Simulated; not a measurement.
# Li₂EuGeS₄: which moments are parallel?

Li₂EuGeS₄ in the tetragonal space group I4̄2m. Collinear spins, PBEsol+U. Red arrows stand for moments up, blue ones for moments down; the arrows' direction in space is only a way to draw them. Other atoms are drawn small. Thin lines mark a cell that repeats in the calculation.

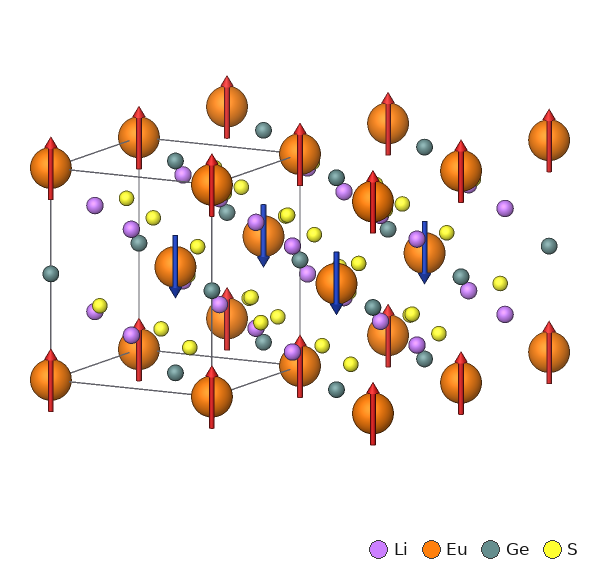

The Eu atoms carry 6.90 μB each, as the program attributes them to the atoms. Counted once each, as many moments point up as down, so the order is antiferromagnetic; the picture shows some atoms more than once. Seen from any one Eu atom, all eight Eu at 6.02 Å are antiparallel; all four Eu at 6.54 Å are parallel. One run doesn't tell whether another order has a lower energy.

The run (SCF, PBEsol+U, spin-polarised, Li2EuGeS4, 16 atoms, k-mesh 4×8×8, cutoff 420 eV) took 1.7 min on 4 threads of Arm Neoverse V1, shared host.
